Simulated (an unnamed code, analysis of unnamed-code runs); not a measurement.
# Li2O (Fm-3m): the host for defect calculations

Aim: the runs on the perfect crystal Li2O (Fm-3m) that a defect calculation needs first.

Calculated with the unnamed code; plane-wave PAW DFT, PBEsol; relaxation of the host's cell and atoms, in the first sound run; inputs show where later runs differ.

## (1) Starting point

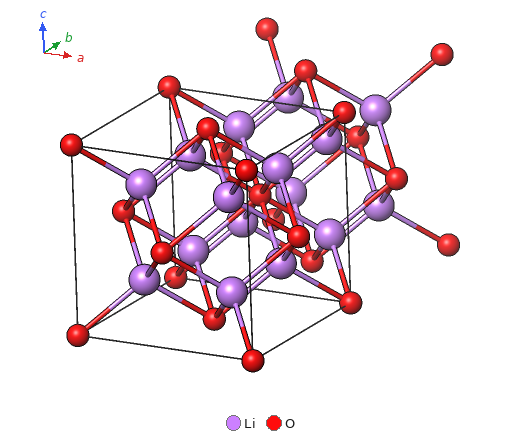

Start, viewed slightly off an axis; lithium purple, oxygen red. 1×2×1 cells are drawn. This picture shows the conventional cell, with its axes. Some periodic images of atoms are drawn too.

## (2) Host cell relaxation

Lattice and positions are set free, within the symmetry that the program keeps.

Input file cell/input.yaml:

```yaml
crystal:
  lattice:
    - [0.0, 2.2899436, 2.2899436]
    - [2.2899436, 0.0, 2.2899436]
    - [2.2899436, 2.2899436, 0.0]
  atoms:
    - { symbol: Li, position: [0.75, 0.75, 0.75] }
    - { symbol: Li, position: [0.25, 0.25, 0.25] }
    - { symbol: O, position: [0.0, 0.0, 0.0] }
basis:
  ecutwfc: 420
  xc_grid: 2
hamiltonian:
  xc: pbesol
kpoints:
  mp_grid: { grid: [10, 10, 10] }
scf:
  occupations: { method: fixed }
  max_iter: 100
relax:
  f_tol: 0.005
  max_steps: 60
  cell: {}
output:
  forces: true
  stress: true
checkpoint:
  write: "../cell.run"
  compress: false
  write_wavefunctions: false
  write_every: 100000
```

The run is started by

```sh
$ dft run input.yaml --threads 4 --pin off --max-ram 7536MiB --backend cpu --events-out ev --progress --plain --runs-dir out
```

Numbers of over 12 decimals in the logs are rounded to 6 here.

Output:

```text
[... repeated set-up lines and file paths are left out, and long positions are rounded to six places ...]
Engine: dft, aarch64-unknown-linux-gnu
Pseudopotentials: kind: paw
Pseudopotential: Li, paw, valence charge 3, recommended cutoff 420 eV (normal), Li.paw
Pseudopotential: O, paw, valence charge 6, recommended cutoff 420 eV (normal), O.paw
Functional definition: PBEsol
  exchange = pbesol_x
  correlation = pbesol_c
Crystal: 3 atoms, lattice volume = 24.016 Å³
Basis set: ecut = 420 eV, 459 PW (Γ), exchange–correlation on 48×48×48 points (8 copies of the dense FFT grid, shifted against one another)
Bands: 10, of which v1, the nominal top of the filled ones, is band 6 counted from 1 (5 counted from 0)
Symmetry: 48 space group operations
Space group: Fm-3m (ITA 225), of the structure as read, at distance tolerance 2.9e-5 Å
k-points: 47 of 1000
Non-local potential: Li, projectors of the file, l = 0: 3, l = 1: 2, l = 2: 1
Non-local potential: O, projectors of the file, l = 0: 2, l = 1: 2, l = 2: 1
PAW form: soft (Blöchl's): semilocal exchange-correlation on the pseudo side does not see the compensation charge
PAW frozen core: O, regenerated for the run's functional, and the local potential with it (the file was generated under x = pbe(κ = 0.804, μ = 0.219515), c = pbe(β = 0.066725))
PAW one-centre angular grid: Li, 110 points (default); XC on 64 Gauss nodes
PAW one-centre angular grid: O, 110 points (default); XC on 64 Gauss nodes
Initial density: superposition of atomic densities (neutral atoms: chi_scale 0, normalization atom), corrected by the library's trained network
Initial wavefunctions: pseudopotential atomic-orbital guess
Functional: x = pbesol(κ = 0.804, μ = 0.123457), c = pbesol(β = 0.046)
SCF iter   1: F=—  HF=-969.891809 eV  |F-HF|=—  |Δ(HF+E_count)|=         —  Δρ=1.32e-2  dr2=3.54e-2  ethr=1.77e-3  ⟨swp⟩=3.8  Hψ=2414  notcnv=0  defer=65
preconditioner: auto → none  [insulator: Δε(μ)=4.692 eV  Ē_g=15.907 eV  n_scr=8 (ndim 8)  ℏωp=21.4 eV  f_vac=0.000  ε∞_Penn≈2.8]
SCF iter   2: F=—  HF=-969.884143 eV  |F-HF|=—  |Δ(HF+E_count)|=   7.67e-3  Δρ=8.17e-3  dr2=1.17e-2  ethr=2.95e-4  ⟨swp⟩=2.3  Hψ=1102  notcnv=0  defer=85
SCF iter   3: F=—  HF=-969.880795 eV  |F-HF|=—  |Δ(HF+E_count)|=   3.35e-3  Δρ=1.04e-3  dr2=1.45e-4  ethr=9.73e-5  ⟨swp⟩=2.3  Hψ=706  notcnv=0  defer=75
SCF iter   4: F=—  HF=-969.880649 eV  |F-HF|=—  |Δ(HF+E_count)|=   1.47e-4  Δρ=1.67e-4  dr2=2.57e-6  ethr=1.21e-6  ⟨swp⟩=2.0  Hψ=837  notcnv=0  defer=62
SCF iter   5: F=—  HF=-969.880637 eV  |F-HF|=—  |Δ(HF+E_count)|=   1.12e-5  Δρ=2.17e-5  dr2=1.24e-7  ethr=2.14e-8  ⟨swp⟩=2.1  Hψ=645  notcnv=0
SCF iter   6: F=-969.880637 eV  HF=-969.880637 eV  |F-HF|=6.09e-10  |Δ(HF+E_count)|=   1.55e-8  Δρ=2.80e-6  dr2=1.94e-9  ethr=8.33e-10  ⟨swp⟩=3.0  Hψ=1224  notcnv=0
SCF 1 converged in 6 iterations: F = -969.880637 eV  dr2 = 1.94e-9
  greatest PAW one-centre occupation: 1.000 electrons in one spin orbital (limit 2), on the Li atom at site 1 (counted from 0), in its partial waves of l = 0
relax step   1: F+E_penalty+E_count = -969.88063736 eV  Δ(F+E_penalty+E_count) = +0.000e0 eV  max|allowed force component| = 2.467e-17 eV/Å  Δτ_max = 0.0000 Å  P = -0.005 GPa  Ω = 24.016 Å³  (6 SCF iters, dr2 threshold 1.00e-7 eV, accepted)
Initial density: handed on by an earlier stage of this run
Initial wavefunctions: pseudopotential atomic-orbital guess (no wavefunctions were taken with the density)
iter 1 solved again at ethr=3.37e-7 eV; its pass at ethr=3.10e-3 eV (dr2=4.04e-5 eV) is discarded
SCF iter   1: F=—  HF=-969.880646 eV  |F-HF|=—  |Δ(HF+E_count)|=         —  Δρ=4.66e-6  dr2=4.25e-9  ethr=3.37e-7  ⟨swp⟩=2.0  Hψ=3306  notcnv=0  defer=66
eigensolver tolerance schedule: the retry pair's looser diagonalisation over-reported the residual by 9503.01 of it (diagonalisation noise at an unbounded share of the residual, at the tolerance the schedule requests for it); [...]
SCF iter   2: F=—  HF=-969.880637 eV  |F-HF|=—  |Δ(HF+E_count)|=   8.72e-6  Δρ=4.94e-6  dr2=3.72e-9  ethr=3.55e-11  ⟨swp⟩=2.0  Hψ=752  notcnv=0
SCF iter   3: F=—  HF=-969.880637 eV  |F-HF|=—  |Δ(HF+E_count)|=  8.94e-10  Δρ=1.46e-6  dr2=1.75e-10  ethr=3.10e-11  ⟨swp⟩=2.1  Hψ=611  notcnv=0
SCF iter   4: F=-969.880637 eV  HF=-969.880637 eV  |F-HF|=1.01e-11  |Δ(HF+E_count)|=  1.65e-10  Δρ=3.39e-7  dr2=2.32e-11  ethr=1.00e-12  ⟨swp⟩=3.0  Hψ=1851  notcnv=0
SCF 2 converged in 4 iterations: F = -969.880637 eV  dr2 = 2.32e-11
relax step   2: F+E_penalty+E_count = -969.88063736 eV  Δ(F+E_penalty+E_count) = -8.661e-10 eV  max|allowed force component| = 1.850e-17 eV/Å  Δτ_max = 0.0000 Å  P = -0.006 GPa  Ω = 24.016 Å³  stress off target by 5.70e-3 GPa  SCF on the basis re-selected at this cell (its energy is not comparable with the rows above)  (4 SCF iters)
basis re-selected at this cell: Δ(F+E_penalty+E_count) = -8.661e-10 eV, ΔP = -0.000 GPa vs the last step (what re-selecting the basis moved, of the pressure what is left beyond the Pulay correction that the steps carried, after the strain that the cell walked [...]
SCF converged after 4 iterations
Free energy (F): -969.880637 eV
Harris-Foulkes:  -969.880637 eV  (|F-HF|=1.01e-11)
Internal energy: -969.880637 eV  (E = F + TS)
E sigma→0 (E₀):  -969.880637 eV
Fermi energy:    2.991382 eV
--- Per-component energies (eV) ---
  E_band       = -170.169201
  E_kinetic    = 222.376015
  E_local      = -560.075336  (includes V_loc(G=0)·N_el)
  E_nonlocal   = -17.581242
  E_hartree    = 184.074787
  E_xc         = -96.250669
  E_vxc        = -123.940281  (∫ρ·V_xc dr)
  E_paw        = -191.643849  (= ΣΔE_a)
  E_vpaw       = -59.100592  (= ΣTr[D̂ρ^β])
  E_aug_tail   = 0.002575  (compensation charges beyond the density's cutoff)
  E_ewald      = -510.818206
  E_core_change = 0.035288  (= ΣΔE_core)
  E_smearing   = -0.000000  (= −TS)
  E_closure    = 0.000000  (closes the sum)
  Σ components = -969.880637   (vs F -969.880637, Δ=0.00e0)
--- Forces (eV/Å), atoms counted from 1 ---
  atom   1  Li    -0.00000000    -0.00000000     0.00000000
  atom   2  Li    -0.00000000     0.00000000     0.00000000
  atom   3  O     -0.00000000    -0.00000000    -0.00000000
  max |Σ_I F_I| component: 5.55e-17 eV/Å
--- Stress (GPa, compression-positive) ---
       -0.005697       0.000000       0.000000
        0.000000      -0.005697       0.000000
       -0.000000      -0.000000      -0.005697
  P = ⅓ Tr σ = -0.0057 GPa (-0.057 kbar)
--- Relaxed structure (1 steps of the walk, 1 accepted, 1 SCFs on fresh bases) ---
  F+E_penalty+E_count = -969.88063736 eV   max|allowed force component| = 1.850e-17 eV/Å   (the final SCF, on the basis selected at the relaxed cell)
  cell:  # Å, volume = 24.0162 Å³
    - [0.0, 2.2899436, 2.2899436]
    - [2.2899436, 0.0, 2.2899436]
    - [2.2899436, 2.2899436, 0.0]
  atoms:
    - { symbol: Li, position: [0.75, 0.75, 0.75] }
    - { symbol: Li, position: [0.25, 0.25, 0.25] }
    - { symbol: O, position: [0.0, 0.0, 0.0] }
```

Elapsed: 0.62 s, on 4 threads of Arm Neoverse V1, shared host; peak memory 0.29 GiB.

Little changed from the start: no atom moved by 0.005 Å and no cell edge by 0.1 %.

This step gave:

```
pressure : -0.005697 GPa
```

## (3) Primitive cell on a dense mesh

A dense mesh gives the host's converged energy, against which the supercell's sampling is tested.

This step: plane-wave PAW DFT, PBEsol; single point of the host's primitive cell on a dense mesh (unnamed code).

Input file dense/input.yaml:

```yaml
crystal:
  lattice:
    - [0.0, 2.2899436, 2.2899436]
    - [2.2899436, 0.0, 2.2899436]
    - [2.2899436, 2.2899436, 0.0]
  atoms:
    - { symbol: Li, position: [0.75, 0.75, 0.75] }
    - { symbol: Li, position: [0.25, 0.25, 0.25] }
    - { symbol: O, position: [0.0, 0.0, 0.0] }
basis:
  ecutwfc: 420
  xc_grid: 2
hamiltonian:
  xc: pbesol
kpoints:
  mp_grid: { grid: [10, 10, 10] }
scf:
  occupations: { method: fermi_dirac, width: 0.01 }
  max_iter: 80
```

Output:

```text
[...]
Crystal: 3 atoms, lattice volume = 24.016 Å³
Basis set: ecut = 420 eV, 459 PW (Γ), exchange–correlation on 48×48×48 points (8 copies of the dense FFT grid, shifted against one another)
Bands: 10, of which v1, the nominal top of the filled ones, is band 6 counted from 1 (5 counted from 0)
Symmetry: 48 space group operations
[...]
k-points: 47 of 1000
[...]
SCF iter   1: F=—  HF=-969.891729 eV  |F-HF|=—  |Δ(HF+E_count)|=         —  Δρ=1.31e-2  dr2=3.52e-2  ethr=1.77e-3  ⟨swp⟩=5.6  Hψ=2679  notcnv=0
[...]
SCF iter   6: F=-969.880637 eV  HF=-969.880637 eV  |F-HF|=7.73e-11  |Δ(HF+E_count)|=   2.78e-9  Δρ=9.24e-7  dr2=1.32e-10  ethr=1.59e-11  ⟨swp⟩=1.0  Hψ=1341  notcnv=0
SCF 1 converged in 6 iterations: F = -969.880637 eV  dr2 = 1.32e-10
[...]
SCF converged after 6 iterations
Free energy (F): -969.880637 eV
[...]
Internal energy: -969.880637 eV  (E = F + TS)
E sigma→0 (E₀):  -969.880637 eV
Fermi energy:    5.431078 eV
[...]
```

Wall time 0.35 s (4 threads); peak memory 0.26 GiB; 0.91 s of CPU time.

## (4) Self-consistent run

This step: plane-wave PAW DFT, PBEsol; single point of the defect-free supercell, a test of its k-points (unnamed code).

System of this step: Li2O (Fm-3m). The cell holds 96 atoms: 64 Li and 32 O. Cell: a = 9.160 Å, b = 9.160 Å, c = 9.160 Å, α = 90.0°, β = 90.0°, γ = 90.0°.

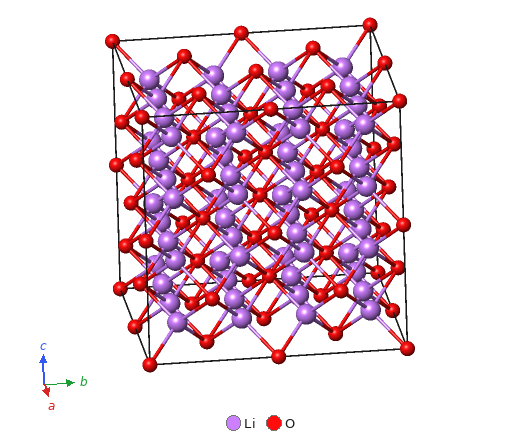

The cell of this step (lithium purple, oxygen red). Some periodic images of atoms are drawn too.

Input file pristine.sampling/input.yaml:

```yaml
crystal:
  lattice:
    - [9.1597744, 0.0, 0.0]
    - [0.0, 9.1597744, 0.0]
    - [0.0, 0.0, 9.1597744]
  atoms:
    - { symbol: Li, position: [0.125, 0.125, 0.375] }
    - { symbol: Li, position: [0.125, 0.375, 0.125] }
    - { symbol: Li, position: [0.375, 0.125, 0.125] }
    - { symbol: Li, position: [0.375, 0.375, 0.375] }
    - { symbol: Li, position: [0.125, 0.125, 0.125] }
    - { symbol: Li, position: [0.125, 0.375, 0.375] }
    - { symbol: Li, position: [0.375, 0.125, 0.375] }
    - { symbol: Li, position: [0.375, 0.375, 0.125] }
    - { symbol: O, position: [0.0, 0.0, 0.0] }
    - { symbol: O, position: [0.0, 0.25, 0.25] }
    - { symbol: O, position: [0.25, 0.0, 0.25] }
    - { symbol: O, position: [0.25, 0.25, 0.0] }
    - { symbol: Li, position: [0.125, 0.125, 0.875] }
    - { symbol: Li, position: [0.125, 0.375, 0.625] }
    - { symbol: Li, position: [0.375, 0.125, 0.625] }
    - { symbol: Li, position: [0.375, 0.375, 0.875] }
    - { symbol: Li, position: [0.125, 0.125, 0.625] }
    - { symbol: Li, position: [0.125, 0.375, 0.875] }
    - { symbol: Li, position: [0.375, 0.125, 0.875] }
    - { symbol: Li, position: [0.375, 0.375, 0.625] }
    - { symbol: O, position: [0.0, 0.0, 0.5] }
    - { symbol: O, position: [0.0, 0.25, 0.75] }
    - { symbol: O, position: [0.25, 0.0, 0.75] }
    - { symbol: O, position: [0.25, 0.25, 0.5] }
    - { symbol: Li, position: [0.125, 0.625, 0.375] }
    - { symbol: Li, position: [0.125, 0.875, 0.125] }
    - { symbol: Li, position: [0.375, 0.625, 0.125] }
    - { symbol: Li, position: [0.375, 0.875, 0.375] }
    - { symbol: Li, position: [0.125, 0.625, 0.125] }
    - { symbol: Li, position: [0.125, 0.875, 0.375] }
[... 60 atom lines left out ...]
    - { symbol: Li, position: [0.875, 0.625, 0.875] }
    - { symbol: Li, position: [0.875, 0.875, 0.625] }
    - { symbol: O, position: [0.5, 0.5, 0.5] }
    - { symbol: O, position: [0.5, 0.75, 0.75] }
    - { symbol: O, position: [0.75, 0.5, 0.75] }
    - { symbol: O, position: [0.75, 0.75, 0.5] }
basis:
  ecutwfc: 420
  xc_grid: 2
hamiltonian:
  xc: pbesol
kpoints:
  mp_grid: { grid: [1, 1, 1] }
scf:
  occupations: { method: fermi_dirac, width: 0.01 }
  max_iter: 80
```

Output:

```text
[...]
Crystal: 96 atoms, lattice volume = 768.519 Å³
Basis set: ecut = 420 eV, 15155 PW (Γ), exchange–correlation on 128×128×128 points (8 copies of the dense FFT grid, shifted against one another)
Bands: 288, of which v1, the nominal top of the filled ones, is band 192 counted from 1 (191 counted from 0)
Symmetry: 1536 space group operations
[...]
k-points: 1
[...]
SCF iter   1: F=—  HF=-31036.299183 eV  |F-HF|=—  |Δ(HF+E_count)|=         —  Δρ=1.33e-2  dr2=1.15e0  ethr=1.77e-3  ⟨swp⟩=5.0  Hψ=1160  notcnv=0  defer=29
[...]
SCF iter   3: F=—  HF=-31035.965902 eV  |F-HF|=—  |Δ(HF+E_count)|=   3.08e-2  Δρ=7.84e-4  dr2=3.11e-3  ethr=3.05e-5  ⟨swp⟩=2.0  Hψ=327  notcnv=0  defer=26
automatic band count: iteration 3 solves 222 bands in place of 288: the levels show a gap, and the empty bands left out lie too high to hold charge; the band table lists the bands solved (type scf.n_extra_bands for more)
SCF iter   4: F=—  HF=-31035.965716 eV  |F-HF|=—  |Δ(HF+E_count)|=   1.86e-4  Δρ=9.35e-5  dr2=8.73e-5  ethr=8.10e-7  ⟨swp⟩=1.0  Hψ=196  notcnv=0  defer=26
[...]
SCF iter   6: F=-31035.965661 eV  HF=-31035.965661 eV  |F-HF|=7.52e-9  |Δ(HF+E_count)|=   1.86e-6  Δρ=4.21e-6  dr2=6.07e-8  ethr=2.00e-10  ⟨swp⟩=3.0  Hψ=420  notcnv=0
SCF 1 converged in 6 iterations: F = -31035.965661 eV  dr2 = 6.07e-8
[...]
SCF converged after 6 iterations
Free energy (F): -31035.965661 eV
[...]
Internal energy: -31035.965661 eV  (E = F + TS)
E sigma→0 (E₀):  -31035.965661 eV
Fermi energy:    5.437062 eV
[...]
```

It took 3.2 s on 4 threads; peak memory 0.91 GiB; 11 s of CPU time.

Numbers from this step:

| Item | Value |
| --- | --- |
| energy over dense mesh | 0.002237 eV/atom |

## (5) Defect free supercell relaxed from its symmetric sites

This cell, the one that will hold the defects, is built from the relaxed host. Symmetry fixes every atom, so this run gives the energy of the symmetric cell at the supercell's k-points, the reference for the test of stability.

This step: plane-wave PAW DFT, PBEsol; relaxation of the defect-free supercell from its symmetric sites (unnamed code).

pristine.symmetric/input.yaml, as its differences from pristine.sampling/input.yaml of step 4:

```diff
@@ -53 +53,12 @@
   max_iter: 80
+output:
+  forces: true
+relax:
+  f_tol: 0.01
+  max_steps: 60
+  escape_saddle: false
+checkpoint:
+  write: "../pristine.symmetric.run"
+  compress: false
+  write_wavefunctions: false
+  write_every: 100000
```

Output:

```text
[...]
Crystal: 96 atoms, lattice volume = 768.519 Å³
Basis set: ecut = 420 eV, 15155 PW (Γ), exchange–correlation on 128×128×128 points (8 copies of the dense FFT grid, shifted against one another)
Bands: 288, of which v1, the nominal top of the filled ones, is band 192 counted from 1 (191 counted from 0)
Symmetry: 1536 space group operations
[...]
k-points: 1
[...]
SCF iter   1: F=—  HF=-31036.299196 eV  |F-HF|=—  |Δ(HF+E_count)|=         —  Δρ=1.33e-2  dr2=1.15e0  ethr=1.77e-3  ⟨swp⟩=5.0  Hψ=1160  notcnv=0  defer=28
[...]
SCF iter   6: F=-31035.965661 eV  HF=-31035.965661 eV  |F-HF|=9.66e-9  |Δ(HF+E_count)|=   1.61e-6  Δρ=4.11e-6  dr2=6.09e-8  ethr=2.60e-11  ⟨swp⟩=4.0  Hψ=772  notcnv=0
SCF 1 converged in 6 iterations: F = -31035.965661 eV  dr2 = 6.09e-8
[...]
relax step   1: F+E_penalty+E_count = -31035.96566077 eV  Δ(F+E_penalty+E_count) = +0.000e0 eV  max|allowed force component| = 1.146e-24 eV/Å  Δτ_max = 0.0000 Å  (6 SCF iters, accepted)
SCF converged after 6 iterations
Free energy (F): -31035.965661 eV
[...]
Internal energy: -31035.965661 eV  (E = F + TS)
E sigma→0 (E₀):  -31035.965661 eV
Fermi energy:    5.437066 eV
[...]
--- Relaxed structure (1 steps of the walk, 1 accepted, 0 SCFs on fresh bases) ---
  F+E_penalty+E_count = -31035.96566077 eV   max|allowed force component| = 1.146e-24 eV/Å
  atoms:
    - { symbol: Li, position: [0.125, 0.125, 0.375] }
    - { symbol: Li, position: [0.125, 0.375, 0.125] }
    - { symbol: Li, position: [0.375, 0.125, 0.125] }
    - { symbol: Li, position: [0.375, 0.375, 0.375] }
    - { symbol: Li, position: [0.125, 0.125, 0.125] }
    - { symbol: Li, position: [0.125, 0.375, 0.375] }
    - { symbol: Li, position: [0.375, 0.125, 0.375] }
    - { symbol: Li, position: [0.375, 0.375, 0.125] }
    - { symbol: O, position: [0.0, 0.0, 0.0] }
    - { symbol: O, position: [0.0, 0.25, 0.25] }
    - { symbol: O, position: [0.25, 0.0, 0.25] }
    - { symbol: O, position: [0.25, 0.25, 0.0] }
    - { symbol: Li, position: [0.125, 0.125, 0.875000] }
    - { symbol: Li, position: [0.125, 0.375, 0.625] }
    - { symbol: Li, position: [0.375, 0.125, 0.625] }
    - { symbol: Li, position: [0.375, 0.375, 0.875000] }
    - { symbol: Li, position: [0.125, 0.125, 0.625] }
    - { symbol: Li, position: [0.125, 0.375, 0.875000] }
    - { symbol: Li, position: [0.375, 0.125, 0.875000] }
    - { symbol: Li, position: [0.375, 0.375, 0.625] }
    - { symbol: O, position: [0.0, 0.0, 0.5] }
    - { symbol: O, position: [0.0, 0.25, 0.75] }
    - { symbol: O, position: [0.25, 0.0, 0.75] }
    - { symbol: O, position: [0.25, 0.25, 0.5] }
    - { symbol: Li, position: [0.125, 0.625, 0.375] }
    - { symbol: Li, position: [0.125, 0.875000, 0.125] }
    - { symbol: Li, position: [0.375, 0.625, 0.125] }
    - { symbol: Li, position: [0.375, 0.875000, 0.375] }
    - { symbol: Li, position: [0.125, 0.625, 0.125] }
    - { symbol: Li, position: [0.125, 0.875000, 0.375] }
    - { symbol: Li, position: [0.375, 0.625, 0.375] }
    - { symbol: Li, position: [0.375, 0.875000, 0.125] }
    - { symbol: O, position: [0.0, 0.5, 0.0] }
    - { symbol: O, position: [0.0, 0.75, 0.25] }
    - { symbol: O, position: [0.25, 0.5, 0.25] }
    - { symbol: O, position: [0.25, 0.75, 0.0] }
    - { symbol: Li, position: [0.125, 0.625, 0.875000] }
    - { symbol: Li, position: [0.125, 0.875000, 0.625] }
    - { symbol: Li, position: [0.375, 0.625, 0.625] }
    - { symbol: Li, position: [0.375, 0.875000, 0.875000] }
    - { symbol: Li, position: [0.125, 0.625, 0.625] }
    - { symbol: Li, position: [0.125, 0.875000, 0.875000] }
    - { symbol: Li, position: [0.375, 0.625, 0.875000] }
    - { symbol: Li, position: [0.375, 0.875000, 0.625] }
    - { symbol: O, position: [0.0, 0.5, 0.5] }
    - { symbol: O, position: [0.0, 0.75, 0.75] }
    - { symbol: O, position: [0.25, 0.5, 0.75] }
    - { symbol: O, position: [0.25, 0.75, 0.5] }
    - { symbol: Li, position: [0.625, 0.125, 0.375] }
    - { symbol: Li, position: [0.625, 0.375, 0.125] }
    - { symbol: Li, position: [0.875000, 0.125, 0.125] }
    - { symbol: Li, position: [0.875000, 0.375, 0.375] }
    - { symbol: Li, position: [0.625, 0.125, 0.125] }
    - { symbol: Li, position: [0.625, 0.375, 0.375] }
    - { symbol: Li, position: [0.875000, 0.125, 0.375] }
    - { symbol: Li, position: [0.875000, 0.375, 0.125] }
    - { symbol: O, position: [0.5, 0.0, 0.0] }
    - { symbol: O, position: [0.5, 0.25, 0.25] }
    - { symbol: O, position: [0.75, 0.0, 0.25] }
    - { symbol: O, position: [0.75, 0.25, 0.0] }
[...]
- { symbol: O, position: [0.5, 0.0, 0.5] }
    - { symbol: O, position: [0.5, 0.25, 0.75] }
    - { symbol: O, position: [0.75, 0.0, 0.75] }
    - { symbol: O, position: [0.75, 0.25, 0.5] }
[...]
- { symbol: Li, position: [0.625, 0.625, 0.125] }
    - { symbol: Li, position: [0.625, 0.875000, 0.375] }
    - { symbol: Li, position: [0.875000, 0.625, 0.375] }
    - { symbol: Li, position: [0.875000, 0.875000, 0.125] }
    - { symbol: O, position: [0.5, 0.5, 0.0] }
    - { symbol: O, position: [0.5, 0.75, 0.25] }
    - { symbol: O, position: [0.75, 0.5, 0.25] }
    - { symbol: O, position: [0.75, 0.75, 0.0] }
    - { symbol: Li, position: [0.625, 0.625, 0.875000] }
    - { symbol: Li, position: [0.625, 0.875000, 0.625] }
    - { symbol: Li, position: [0.875000, 0.625, 0.625] }
    - { symbol: Li, position: [0.875000, 0.875000, 0.875000] }
    - { symbol: Li, position: [0.625, 0.625, 0.625] }
    - { symbol: Li, position: [0.625, 0.875000, 0.875000] }
    - { symbol: Li, position: [0.875000, 0.625, 0.875000] }
    - { symbol: Li, position: [0.875000, 0.875000, 0.625] }
    - { symbol: O, position: [0.5, 0.5, 0.5] }
    - { symbol: O, position: [0.5, 0.75, 0.75] }
    - { symbol: O, position: [0.75, 0.5, 0.75] }
    - { symbol: O, position: [0.75, 0.75, 0.5] }
```

The job ended after 3.8 s (4 threads; peak memory 0.93 GiB).

The forces vanish from the start, and no atom moves.

(Continued in part 2 of 2.)

[Logs are printed without paths, hosts, clocks, repeated set-up lines and the standing remarks that a program may print on its own settings, such as how far it seeks lower states.]

[Hosts, paths, dates, database ids (printed as entryN), source tags and the programs' standing remarks are cut or masked in the printed files.]

[Runs of the host that timed out are not shown.]

[For some hosts the program warned that the k-mesh of the response run may be too coarse for force constants and the static dielectric constant; such warnings are not always shown.]
